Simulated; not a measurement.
# How the atoms sit in SnSe₂O₆

SnSe₂O₆, monoclinic, space group P2₁/c (No. 14), a = 4.809 Å, b = 8.589 Å, c = 7.046 Å and β = 111.2°. Cell and atoms were relaxed with PBEsol.

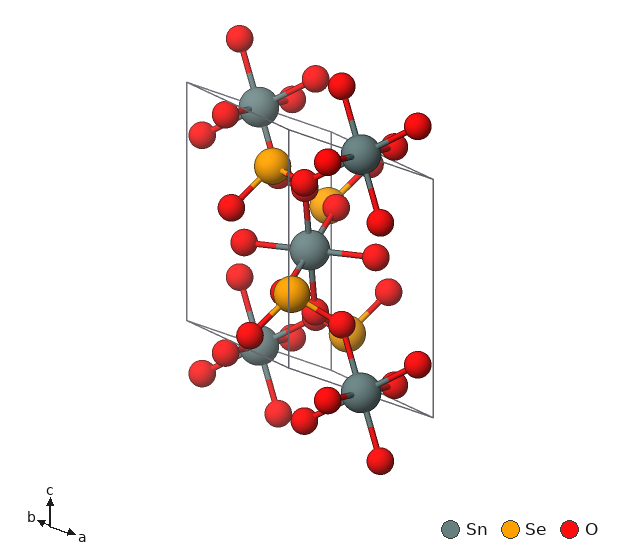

Thin lines mark the conventional cell. Atoms beyond the cell are drawn where they complete the neighbours of those inside.

Around each Sn lie six O, at the corners of an octahedron, 2.06–2.07 Å away. Each Se has three O neighbours, 1.71–1.73 Å away. No two SnO₆ octahedra have an atom in common. Each O is bound to one Se and one Sn. Taken together, the bonds run through the whole crystal in three dimensions.

The conventional cell holds 2 formula units in 271.4 Å³, which makes a density of 4.56 g/cm³. The run says nothing on whether this crystal structure is the stable one.

Cost of the run (cell relaxation, PBEsol, SnSe2O6, 18 atoms, k-mesh 6×3×4, cutoff 420 eV): 2.5 min of wall time on 4 threads of Arm Neoverse V1, shared host.
